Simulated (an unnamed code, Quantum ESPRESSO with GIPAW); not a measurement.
# ¹⁷O MAS NMR of Al₂O₃ at two fields

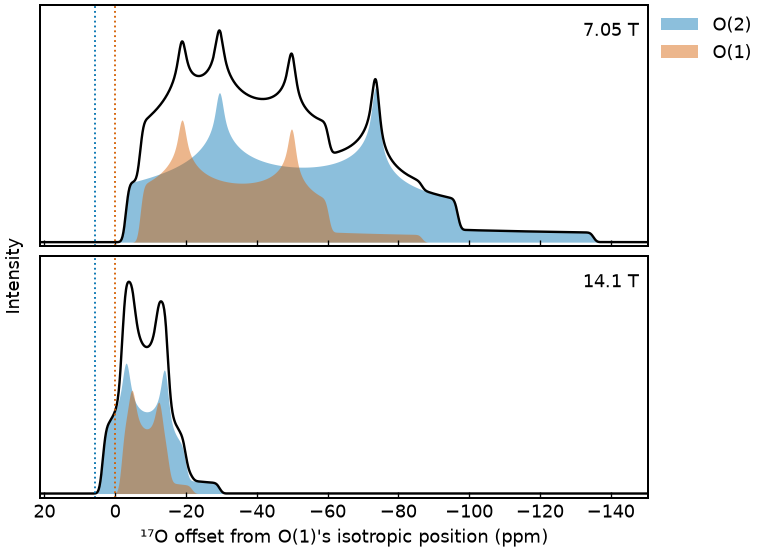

Al₂O₃ in the orthorhombic space group Pnnm. GIPAW with PBEsol, as programmed for Quantum ESPRESSO, gave the shielding tensors, after the atoms had been relaxed in the given cell. The field gradients at the nuclei come from a PBEsol calculation by the unnamed code on the same atoms. ¹⁷O has spin 5/2. Drawn is its central transition under fast spinning, to second order in the quadrupolar coupling, with 1.7 ppm of broadening; dotted lines mark the isotropic shifts.

| site | neighbours | atoms in the computed cell | offset (ppm) | C_Q (MHz) | η |
| --- | --- | --- | --- | --- | --- |
| O(2) | three Al at 1.81 to 1.82 Å | 4 | 5.7 | 3.91 | 0.33 |
| O(1) | the bridge Al–O–Al (angle 180°) | 2 | 0.0 | 3.08 | 0.24 |

Each site gives one such line: its steps and horns come from crystallites in all orientations, not from several sites. The second-order effect pulls the line to the right of its isotropic position, the centre of gravity of O(2) by 57.4 ppm at 7.05 T and by 14.3 ppm at 14.1 T. In ppm it falls with the square of the field, so the line also narrows by the same factor, 4.0. Al₂O₃ normally takes another structure (R3̄c).

Wall times in the study that this comes from, which may hold more runs than are used here (PBEsol, Al2O3, 10 atoms, k-mesh 5×3×7), on shared hosts:

| program | run | cutoff | hardware | wall time |
| --- | --- | --- | --- | --- |
| unnamed code | SCF and fields at the nuclei | 420 eV | 4 threads of Arm Neoverse V2 | 1.8 s |

Each time is that of one step. Some steps read the files of earlier runs, which need not all be listed here.

[This study's Quantum ESPRESSO runs used a patched development version (8.0dev).]
